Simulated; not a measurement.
# SiH3+ (singlet): PBE, r2SCAN, PBE0, B3LYP, wB97M-V, B2PLYP, RPA-PBE over vertical spin and charge gaps, aug-cc-pVDZ

Aim: run SiH3+ (singlet) with these functionals over vertical spin and charge gaps, and hold them against the top wave-function level at the same points.

Program: an electronic-structure code, Gaussian basis. Level of theory: aug-cc-pVDZ, all electrons in the functionals, frozen cores in the correlation of double hybrids and RPA. These are calculated values, not measurements.

To be run: PBE, r2SCAN, PBE0, B3LYP, wB97M-V, B2PLYP, RPA-PBE, at charge 1, singlet; charge 0, doublet; charge 1, triplet.

5 further runs of the same task are left out: 2 for a known fault of the program, 3 set aside as unsound or not needed.

**1. What is computed**

The geometry is a PBE0/def2-TZVP stationary point (not a proven minimum).

4 atoms, charge 1, spin multiplicity 1.

Atoms are counted from 1 here; the program's logs count them from 0.

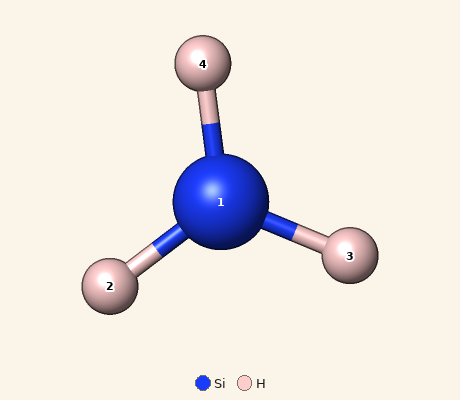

The geometry (silicon blue, hydrogen pink); atoms are numbered from 1 in the order of the file.

Geometry (Å):

```
Si    0.0000    0.0000    0.0000
H     1.4719    0.0142   -0.0001
H    -0.7483    1.2676   -0.0029
H    -0.7237   -1.2818    0.0030
```

No dispersion term is added; wB97M-V holds VV10 nonlocal correlation. B3LYP takes the VWN-RPA correlation.

The geometry shown and the zero of energy belong to the point charge 1, singlet. The yardstick, FCI, and other wave-function levels (R restricted, U unrestricted, valence and pair active spaces) come from earlier runs.

**2. PBE, charge 1, singlet**

Contents of in.yaml:

```yaml
crystal:
  periodic: [false, false, false]
  atoms:
    - {symbol: Si, position_ang: [0.000000, 0.000000, 0.000000]}
    - {symbol: H, position_ang: [1.471943, 0.014227, -0.000096]}
    - {symbol: H, position_ang: [-0.748293, 1.267623, -0.002905]}
    - {symbol: H, position_ang: [-0.723650, -1.281850, 0.003001]}
basis:
  gaussian: {orbitals: aug-cc-pVDZ}
total_charge: 1
hamiltonian: {xc: {name: PBE}}
output: {orbitals: {seedname: orbitals}}
```

Command:

```bash
$ dft run in.yaml --threads 1 --pin off --events-out ev --progress --plain --max-ram 4096MiB --backend cpu
```

The program printed:

```text
Functional definition: PBE
  name "PBE"
  cite "Perdew, Burke & Ernzerhof, Phys. Rev. Lett. 77, 3865 (1996) doi:10.1103/PhysRevLett.77.3865"
  parent pbe
  parameter kappa = 0.804
  parameter beta = 0.06672455060314922
  exchange = pbe_x(kappa = kappa, mu = beta*pi^2/3)
  correlation = pbe_c(beta = beta)
529 factors; their error is unknown
mean field evaluation 1: about -7911.2877 eV, gradient 1.4e1 eV
mean field evaluation 2: about -7912.0309 eV, gradient 3.8e0 eV
mean field evaluation 4: about -7912.0923 eV, gradient 5.3e-2 eV
mean field evaluation 8: about -7912.0584 eV, gradient 2.7e-4 eV
mean field -7912.05835993 eV, -290.7627817416 hartree, gradient 1.7e-5 eV, S^2 0.000000; 0 other end points of the search recorded, 0 dependent functions left out
reference -7912.05838467 eV, -290.7627826509 hartree; 8, 8 occupied and 46, 46 virtual orbitals, 529 factors
Total energy: -7912.05838467 eV, -290.7627826509 hartree
```

Wall time 0.52 s (1 thread of AMD EPYC 7R13, shared host).

**3. PBE, charge 0, doublet**

Edit in.yaml of step 2 so:

```diff
@@ -9,3 +9,3 @@
   gaussian: {orbitals: aug-cc-pVDZ}
-total_charge: 1
+magnetization: {spin_polarized: true, initial_magnetization: 1}
 hamiltonian: {xc: {name: PBE}}
```

The command is unchanged.

The program printed:

```text
Functional definition: PBE
  name "PBE"
  cite "Perdew, Burke & Ernzerhof, Phys. Rev. Lett. 77, 3865 (1996) doi:10.1103/PhysRevLett.77.3865"
  parent pbe
  parameter kappa = 0.804
  parameter beta = 0.06672455060314922
  exchange = pbe_x(kappa = kappa, mu = beta*pi^2/3)
  correlation = pbe_c(beta = beta)
529 factors; their error is unknown
mean field evaluation 1: about -7919.3488 eV, gradient 9.0e0 eV
mean field evaluation 2: about -7919.9584 eV, gradient 4.2e0 eV
mean field evaluation 4: about -7920.1253 eV, gradient 1.0e-1 eV
mean field evaluation 8: about -7920.0907 eV, gradient 2.9e-3 eV
mean field -7920.09069261 eV, -291.0579645233 hartree, gradient 1.6e-5 eV, S^2 0.754980; 0 other end points of the search recorded, 0 dependent functions left out
reference -7920.09076291 eV, -291.0579671066 hartree; 9, 8 occupied and 45, 46 virtual orbitals, 529 factors
Total energy: -7920.09076291 eV, -291.0579671066 hartree
```

Run time: 1.2 s. Hardware: 1 thread of AMD EPYC 7R13, shared host.

From the report: ⟨S²⟩ of the determinant 0.755 (pure doublet: 0.75).

From charge 1, singlet: -185.2 kcal/mol.

**4. PBE, charge 1, triplet**

Edit in.yaml of step 3 so:

```diff
@@ -9,3 +9,4 @@
   gaussian: {orbitals: aug-cc-pVDZ}
-magnetization: {spin_polarized: true, initial_magnetization: 1}
+total_charge: 1
+magnetization: {spin_polarized: true, initial_magnetization: 2}
 hamiltonian: {xc: {name: PBE}}
```

Same command.

The program printed:

```text
Functional definition: PBE
  name "PBE"
  cite "Perdew, Burke & Ernzerhof, Phys. Rev. Lett. 77, 3865 (1996) doi:10.1103/PhysRevLett.77.3865"
  parent pbe
  parameter kappa = 0.804
  parameter beta = 0.06672455060314922
  exchange = pbe_x(kappa = kappa, mu = beta*pi^2/3)
  correlation = pbe_c(beta = beta)
529 factors; their error is unknown
mean field evaluation 1: about -7906.4174 eV, gradient 1.0e1 eV
mean field evaluation 2: about -7905.1527 eV, gradient 1.5e1 eV
mean field evaluation 4: about -7906.6709 eV, gradient 7.8e0 eV
mean field evaluation 8: about -7906.8104 eV, gradient 7.0e0 eV
mean field evaluation 16: about -7907.3472 eV, gradient 2.2e-5 eV
mean field evaluation 32: about -7907.3472 eV, gradient 8.5e-4 eV
mean field -7907.34722727 eV, -290.5896508099 hartree, gradient 2.2e-5 eV, S^2 2.003024; 4 other end points of the search recorded, 0 dependent functions left out
reference -7907.34725360 eV, -290.5896517775 hartree; 9, 7 occupied and 45, 47 virtual orbitals, 529 factors
Total energy: -7907.34725360 eV, -290.5896517775 hartree
```

Wall time 2.4 s (1 thread of AMD EPYC 7R13, shared host).

From the report: ⟨S²⟩ of the determinant 2.003 (pure triplet: 2.00).

From charge 1, singlet: +108.6 kcal/mol.

**5. r2SCAN, charge 1, singlet**

Edit in.yaml of step 4 so:

```diff
@@ -10,4 +10,2 @@
 total_charge: 1
-magnetization: {spin_polarized: true, initial_magnetization: 2}
-hamiltonian: {xc: {name: PBE}}
-output: {orbitals: {seedname: orbitals}}
+hamiltonian: {xc: {name: r2SCAN}}
```

Same command.

The program printed:

```text
Functional definition: r2SCAN
  name "r2SCAN"
  cite "Furness, Kaplan, Ning, Perdew & Sun, J. Phys. Chem. Lett. 11, 8208 (2020) doi:10.1021/acs.jpclett.0c02405"
  cite "Furness, Kaplan, Ning, Perdew & Sun, J. Phys. Chem. Lett. 11, 9248 (2020) doi:10.1021/acs.jpclett.0c03077"
  parent r2scan
  parameter k0 = 0.174
  parameter k1 = 0.065
  parameter a1 = 4.9479
  exchange = r2scan_x(k0 = k0, k1 = k1, a1 = a1)
  correlation = r2scan_c
529 factors; their error is unknown
mean field evaluation 1: about -7915.0920 eV, gradient 1.1e1 eV
mean field evaluation 2: about -7915.5300 eV, gradient 2.0e0 eV
mean field evaluation 4: about -7915.5434 eV, gradient 4.1e-2 eV
mean field evaluation 8: about -7915.5089 eV, gradient 4.0e-4 eV
mean field -7915.50888389 eV, -290.8895861582 hartree, gradient 2.0e-5 eV, S^2 0.000000; 0 other end points of the search recorded, 0 dependent functions left out
reference -7915.50889144 eV, -290.8895864357 hartree; 8, 8 occupied and 46, 46 virtual orbitals, 529 factors
Total energy: -7915.50889144 eV, -290.8895864357 hartree
```

Run time: 1.1 s. Hardware: 1 thread of AMD EPYC 7R13, shared host.

**6. r2SCAN, charge 0, doublet**

Edit in.yaml of step 5 so:

```diff
@@ -9,3 +9,3 @@
   gaussian: {orbitals: aug-cc-pVDZ}
-total_charge: 1
+magnetization: {spin_polarized: true, initial_magnetization: 1}
 hamiltonian: {xc: {name: r2SCAN}}
```

Same command.

The program printed:

```text
Functional definition: r2SCAN
  name "r2SCAN"
  cite "Furness, Kaplan, Ning, Perdew & Sun, J. Phys. Chem. Lett. 11, 8208 (2020) doi:10.1021/acs.jpclett.0c02405"
  cite "Furness, Kaplan, Ning, Perdew & Sun, J. Phys. Chem. Lett. 11, 9248 (2020) doi:10.1021/acs.jpclett.0c03077"
  parent r2scan
  parameter k0 = 0.174
  parameter k1 = 0.065
  parameter a1 = 4.9479
  exchange = r2scan_x(k0 = k0, k1 = k1, a1 = a1)
  correlation = r2scan_c
529 factors; their error is unknown
mean field evaluation 1: about -7923.1663 eV, gradient 7.5e0 eV
mean field evaluation 2: about -7923.6370 eV, gradient 2.8e0 eV
mean field evaluation 4: about -7923.6997 eV, gradient 1.4e-1 eV
mean field evaluation 8: about -7923.6654 eV, gradient 4.4e-3 eV
mean field -7923.66541856 eV, -291.1893332787 hartree, gradient 6.6e-5 eV, S^2 0.760108; 0 other end points of the search recorded, 0 dependent functions left out
reference -7923.66544147 eV, -291.1893341206 hartree; 9, 8 occupied and 45, 46 virtual orbitals, 529 factors
Total energy: -7923.66544147 eV, -291.1893341206 hartree
```

Wall time 1.9 s (1 thread of AMD EPYC 7R13, shared host).

From the report: ⟨S²⟩ of the determinant 0.760 (pure doublet: 0.75).

From charge 1, singlet: -188.1 kcal/mol.

**7. r2SCAN, charge 1, triplet**

Edit in.yaml of step 6 so:

```diff
@@ -9,3 +9,5 @@
   gaussian: {orbitals: aug-cc-pVDZ}
-magnetization: {spin_polarized: true, initial_magnetization: 1}
+total_charge: 1
+magnetization: {spin_polarized: true, initial_magnetization: 2}
 hamiltonian: {xc: {name: r2SCAN}}
+output: {forces: true}
```

Same command.

The program printed:

```text
Functional definition: r2SCAN
  name "r2SCAN"
  cite "Furness, Kaplan, Ning, Perdew & Sun, J. Phys. Chem. Lett. 11, 8208 (2020) doi:10.1021/acs.jpclett.0c02405"
  cite "Furness, Kaplan, Ning, Perdew & Sun, J. Phys. Chem. Lett. 11, 9248 (2020) doi:10.1021/acs.jpclett.0c03077"
  parent r2scan
  parameter k0 = 0.174
  parameter k1 = 0.065
  parameter a1 = 4.9479
  exchange = r2scan_x(k0 = k0, k1 = k1, a1 = a1)
  correlation = r2scan_c
529 factors; their error is unknown
mean field evaluation 1: about -7910.0688 eV, gradient 8.9e0 eV
mean field evaluation 2: about -7909.0010 eV, gradient 1.3e1 eV
mean field evaluation 4: about -7910.7417 eV, gradient 2.5e0 eV
mean field evaluation 8: about -7910.8130 eV, gradient 7.0e-2 eV
mean field evaluation 16: about -7910.7799 eV, gradient 7.3e-4 eV
mean field evaluation 32: about -7910.7314 eV, gradient 9.4e-6 eV
mean field -7910.77990426 eV, -290.7157993623 hartree, gradient 7.7e-6 eV, S^2 2.007419; 5 other end points of the search recorded, 0 dependent functions left out
the calculation of the forces begins
reference -7910.77991574 eV, -290.7157997842 hartree; 9, 7 occupied and 45, 47 virtual orbitals, 529 factors
WARN: the results are in doubt because the forces break the atoms' symmetry
Total energy: -7910.77991574 eV, -290.7157997842 hartree
Atom 0 at     0.000000     0.000000     0.000000 Å, force     1.811716    -3.067093     0.007029 eV/Å
Atom 1 at     1.471943     0.014227    -0.000096 Å, force     0.851427     1.010959    -0.002379 eV/Å
Atom 2 at    -0.748293     1.267623    -0.002905 Å, force    -1.366056     2.313532    -0.005302 eV/Å
Atom 3 at    -0.723650    -1.281850     0.003001 Å, force    -1.297087    -0.257398     0.000652 eV/Å
Dipole moment:    -0.108566     0.183845    -0.000421 e Å
In doubt: the forces break the atoms' symmetry
```

Run time: 5.5 s. Hardware: 1 thread of AMD EPYC 7R13, shared host.

From the report: ⟨S²⟩ of the determinant 2.007 (pure triplet: 2.00). Mind the lines of doubt at the end of the log.

From charge 1, singlet: +109.1 kcal/mol.

**8. PBE0, charge 1, singlet**

Edit in.yaml of step 7 so:

```diff
@@ -10,4 +10,3 @@
 total_charge: 1
-magnetization: {spin_polarized: true, initial_magnetization: 2}
-hamiltonian: {xc: {name: r2SCAN}}
-output: {forces: true}
+hamiltonian: {xc: {name: PBE0}}
+output: {orbitals: {seedname: orbitals}}
```

Launched as before.

The program printed:

```text
Functional definition: PBE0
  name "PBE0"
  cite "Adamo & Barone, J. Chem. Phys. 110, 6158 (1999) doi:10.1063/1.478522"
  cite "Perdew, Burke & Ernzerhof, Phys. Rev. Lett. 77, 3865 (1996) doi:10.1103/PhysRevLett.77.3865"
  parent pbe
  parameter a = 0.25
  parameter kappa = 0.804
  parameter beta = 0.06672455060314922
  exchange = (1 - a)*pbe_x(kappa = kappa, mu = beta*pi^2/3) + a*exact_x
  correlation = pbe_c(beta = beta)
544 factors; their error is unknown
mean field evaluation 1: about -7912.6399 eV, gradient 9.1e0 eV
mean field evaluation 2: about -7912.9284 eV, gradient 1.3e0 eV
mean field evaluation 4: about -7912.9347 eV, gradient 1.9e-2 eV
mean field evaluation 8: about -7912.9813 eV, gradient 4.3e-5 eV
mean field -7912.98133211 eV, -290.7967003437 hartree, gradient 4.6e-5 eV, S^2 0.000000; 0 other end points of the search recorded, 0 dependent functions left out
reference -7912.98135036 eV, -290.7967010145 hartree; 8, 8 occupied and 46, 46 virtual orbitals, 544 factors
Total energy: -7912.98135036 eV, -290.7967010145 hartree
```

It took 0.95 s on 1 thread of AMD EPYC 7R13, shared host.

**9. PBE0, charge 0, doublet**

Edit in.yaml of step 8 so:

```diff
@@ -9,3 +9,3 @@
   gaussian: {orbitals: aug-cc-pVDZ}
-total_charge: 1
+magnetization: {spin_polarized: true, initial_magnetization: 1}
 hamiltonian: {xc: {name: PBE0}}
```

The command is unchanged.

The program printed:

```text
Functional definition: PBE0
  name "PBE0"
  cite "Adamo & Barone, J. Chem. Phys. 110, 6158 (1999) doi:10.1063/1.478522"
  cite "Perdew, Burke & Ernzerhof, Phys. Rev. Lett. 77, 3865 (1996) doi:10.1103/PhysRevLett.77.3865"
  parent pbe
  parameter a = 0.25
  parameter kappa = 0.804
  parameter beta = 0.06672455060314922
  exchange = (1 - a)*pbe_x(kappa = kappa, mu = beta*pi^2/3) + a*exact_x
  correlation = pbe_c(beta = beta)
544 factors; their error is unknown
mean field evaluation 1: about -7920.6564 eV, gradient 5.7e0 eV
mean field evaluation 2: about -7920.9144 eV, gradient 1.8e0 eV
mean field evaluation 4: about -7920.9431 eV, gradient 1.1e-1 eV
mean field evaluation 8: about -7920.9898 eV, gradient 4.6e-3 eV
mean field -7920.98977031 eV, -291.0910050194 hartree, gradient 4.9e-5 eV, S^2 0.756526; 0 other end points of the search recorded, 0 dependent functions left out
reference -7920.98981981 eV, -291.0910068383 hartree; 9, 8 occupied and 45, 46 virtual orbitals, 544 factors
Total energy: -7920.98981981 eV, -291.0910068383 hartree
```

Run time: 0.91 s. Hardware: 1 thread of AMD EPYC 7R13, shared host.

From the report: ⟨S²⟩ of the determinant 0.757 (pure doublet: 0.75).

From charge 1, singlet: -184.7 kcal/mol.

**10. PBE0, charge 1, triplet**

Edit in.yaml of step 9 so:

```diff
@@ -9,4 +9,5 @@
   gaussian: {orbitals: aug-cc-pVDZ}
-magnetization: {spin_polarized: true, initial_magnetization: 1}
+total_charge: 1
+magnetization: {spin_polarized: true, initial_magnetization: 2}
 hamiltonian: {xc: {name: PBE0}}
-output: {orbitals: {seedname: orbitals}}
+output: {forces: true, orbitals: {seedname: orbitals}}
```

The command is unchanged.

The program printed:

```text
Functional definition: PBE0
  name "PBE0"
  cite "Adamo & Barone, J. Chem. Phys. 110, 6158 (1999) doi:10.1063/1.478522"
  cite "Perdew, Burke & Ernzerhof, Phys. Rev. Lett. 77, 3865 (1996) doi:10.1103/PhysRevLett.77.3865"
  parent pbe
  parameter a = 0.25
  parameter kappa = 0.804
  parameter beta = 0.06672455060314922
  exchange = (1 - a)*pbe_x(kappa = kappa, mu = beta*pi^2/3) + a*exact_x
  correlation = pbe_c(beta = beta)
529 factors; integrals over basis functions are off by at most 9.3e-4 eV
mean field evaluation 1: about -7907.4449 eV, gradient 8.1e0 eV
mean field evaluation 2: about -7907.7998 eV, gradient 4.8e0 eV
mean field evaluation 4: about -7908.0378 eV, gradient 2.9e-1 eV
mean field evaluation 8: about -7908.0382 eV, gradient 6.1e-3 eV
mean field evaluation 16: about -7908.0382 eV, gradient 1.1e-5 eV
mean field evaluation 32: about -7908.0382 eV, gradient 1.8e-6 eV
mean field -7908.03815144 eV, -290.6150418048 hartree, gradient 8.3e-7 eV, S^2 2.004593; 1 other end points of the search recorded, 0 dependent functions left out
the calculation of the forces begins
reference -7908.03817230 eV, -290.6150425711 hartree; 9, 7 occupied and 45, 47 virtual orbitals, 529 factors
Total energy: -7908.03817230 eV, -290.6150425711 hartree
Atom 0 at     0.000000     0.000000     0.000000 Å, force    -3.780621    -0.036542     0.000247 eV/Å
Atom 1 at     1.471943     0.014227    -0.000096 Å, force     2.856938     0.027614    -0.000186 eV/Å
Atom 2 at    -0.748293     1.267623    -0.002905 Å, force     0.450069     1.222487    -0.002852 eV/Å
Atom 3 at    -0.723650    -1.281850     0.003001 Å, force     0.473615    -1.213559     0.002791 eV/Å
Dipole moment:     0.231758     0.002240    -0.000015 e Å
```

Run time: 2.1 s. Hardware: 1 thread of AMD EPYC 7R13, shared host.

From the report: ⟨S²⟩ of the determinant 2.005 (pure triplet: 2.00).

From charge 1, singlet: +114.0 kcal/mol.

**11. B3LYP, charge 1, singlet**

Edit in.yaml of step 10 so:

```diff
@@ -10,4 +10,2 @@
 total_charge: 1
-magnetization: {spin_polarized: true, initial_magnetization: 2}
-hamiltonian: {xc: {name: PBE0}}
-output: {forces: true, orbitals: {seedname: orbitals}}
+hamiltonian: {xc: {name: B3LYP}}
```

Same command.

The program printed:

```text
Functional definition: B3LYP
  name "B3LYP"
  cite "Stephens, Devlin, Chabalowski & Frisch, J. Phys. Chem. 98, 11623 (1994) doi:10.1021/j100096a001"
  cite "Becke, Phys. Rev. A 38, 3098 (1988) doi:10.1103/PhysRevA.38.3098"
  cite "Lee, Yang & Parr, Phys. Rev. B 37, 785 (1988) doi:10.1103/PhysRevB.37.785"
  cite "Vosko, Wilk & Nusair, Can. J. Phys. 58, 1200 (1980) doi:10.1139/p80-159"
  parameter a0 = 0.2
  parameter ax = 0.72
  parameter ac = 0.81
  exchange = (1 - a0 - ax)*slater_x + ax*b88_x + a0*exact_x
  correlation = (1 - ac)*vwn_rpa_c + ac*lyp_c
537 factors; their error is unknown
mean field evaluation 1: about -7916.6478 eV, gradient 1.1e1 eV
mean field evaluation 2: about -7917.0886 eV, gradient 2.1e0 eV
mean field evaluation 4: about -7917.1047 eV, gradient 2.6e-2 eV
mean field evaluation 8: about -7917.1352 eV, gradient 8.0e-5 eV
mean field -7917.13516541 eV, -290.9493509017 hartree, gradient 2.7e-5 eV, S^2 0.000000; 0 other end points of the search recorded, 0 dependent functions left out
reference -7917.13535613 eV, -290.9493579106 hartree; 8, 8 occupied and 46, 46 virtual orbitals, 537 factors
Total energy: -7917.13535613 eV, -290.9493579106 hartree
```

Wall time 0.72 s (1 thread of AMD EPYC 7R13, shared host).

**12. B3LYP, charge 0, doublet**

Edit in.yaml of step 11 so:

```diff
@@ -9,3 +9,3 @@
   gaussian: {orbitals: aug-cc-pVDZ}
-total_charge: 1
+magnetization: {spin_polarized: true, initial_magnetization: 1}
 hamiltonian: {xc: {name: B3LYP}}
```

The command is unchanged.

The program printed:

```text
Functional definition: B3LYP
  name "B3LYP"
  cite "Stephens, Devlin, Chabalowski & Frisch, J. Phys. Chem. 98, 11623 (1994) doi:10.1021/j100096a001"
  cite "Becke, Phys. Rev. A 38, 3098 (1988) doi:10.1103/PhysRevA.38.3098"
  cite "Lee, Yang & Parr, Phys. Rev. B 37, 785 (1988) doi:10.1103/PhysRevB.37.785"
  cite "Vosko, Wilk & Nusair, Can. J. Phys. 58, 1200 (1980) doi:10.1139/p80-159"
  parameter a0 = 0.2
  parameter ax = 0.72
  parameter ac = 0.81
  exchange = (1 - a0 - ax)*slater_x + ax*b88_x + a0*exact_x
  correlation = (1 - ac)*vwn_rpa_c + ac*lyp_c
537 factors; their error is unknown
mean field evaluation 1: about -7924.6479 eV, gradient 6.7e0 eV
mean field evaluation 2: about -7925.0016 eV, gradient 2.5e0 eV
mean field evaluation 4: about -7925.0561 eV, gradient 1.0e-1 eV
mean field evaluation 8: about -7925.0862 eV, gradient 3.4e-3 eV
mean field -7925.08622680 eV, -291.2415470185 hartree, gradient 4.3e-5 eV, S^2 0.754415; 0 other end points of the search recorded, 0 dependent functions left out
reference -7925.08648467 eV, -291.2415564951 hartree; 9, 8 occupied and 45, 46 virtual orbitals, 537 factors
Total energy: -7925.08648467 eV, -291.2415564951 hartree
```

It took 1.4 s on 1 thread of AMD EPYC 7R13, shared host.

From the report: ⟨S²⟩ of the determinant 0.754 (pure doublet: 0.75).

From charge 1, singlet: -183.4 kcal/mol.

**13. B3LYP, charge 1, triplet**

Edit in.yaml of step 12 so:

```diff
@@ -9,3 +9,4 @@
   gaussian: {orbitals: aug-cc-pVDZ}
-magnetization: {spin_polarized: true, initial_magnetization: 1}
+total_charge: 1
+magnetization: {spin_polarized: true, initial_magnetization: 2}
 hamiltonian: {xc: {name: B3LYP}}
```

The command is unchanged.

The program printed:

```text
Functional definition: B3LYP
  name "B3LYP"
  cite "Stephens, Devlin, Chabalowski & Frisch, J. Phys. Chem. 98, 11623 (1994) doi:10.1021/j100096a001"
  cite "Becke, Phys. Rev. A 38, 3098 (1988) doi:10.1103/PhysRevA.38.3098"
  cite "Lee, Yang & Parr, Phys. Rev. B 37, 785 (1988) doi:10.1103/PhysRevB.37.785"
  cite "Vosko, Wilk & Nusair, Can. J. Phys. 58, 1200 (1980) doi:10.1139/p80-159"
  parameter a0 = 0.2
  parameter ax = 0.72
  parameter ac = 0.81
  exchange = (1 - a0 - ax)*slater_x + ax*b88_x + a0*exact_x
  correlation = (1 - ac)*vwn_rpa_c + ac*lyp_c
537 factors; their error is unknown
mean field evaluation 1: about -7911.3276 eV, gradient 8.8e0 eV
mean field evaluation 2: about -7911.6694 eV, gradient 6.0e0 eV
mean field evaluation 4: about -7912.0345 eV, gradient 2.8e-1 eV
mean field evaluation 8: about -7912.0667 eV, gradient 3.0e-2 eV
mean field evaluation 16: about -7912.0667 eV, gradient 2.3e-5 eV
mean field evaluation 32: about -7912.0486 eV, gradient 1.0e0 eV
mean field -7912.06672751 eV, -290.7630892444 hartree, gradient 8.0e-7 eV, S^2 2.003798; 5 other end points of the search recorded, 0 dependent functions left out
reference -7912.06691120 eV, -290.7630959951 hartree; 9, 7 occupied and 45, 47 virtual orbitals, 537 factors
Total energy: -7912.06691120 eV, -290.7630959951 hartree
```

It took 5.5 s on 1 thread of AMD EPYC 7R13, shared host.

From the report: ⟨S²⟩ of the determinant 2.004 (pure triplet: 2.00).

From charge 1, singlet: +116.9 kcal/mol.

[end of part 1 of 2]
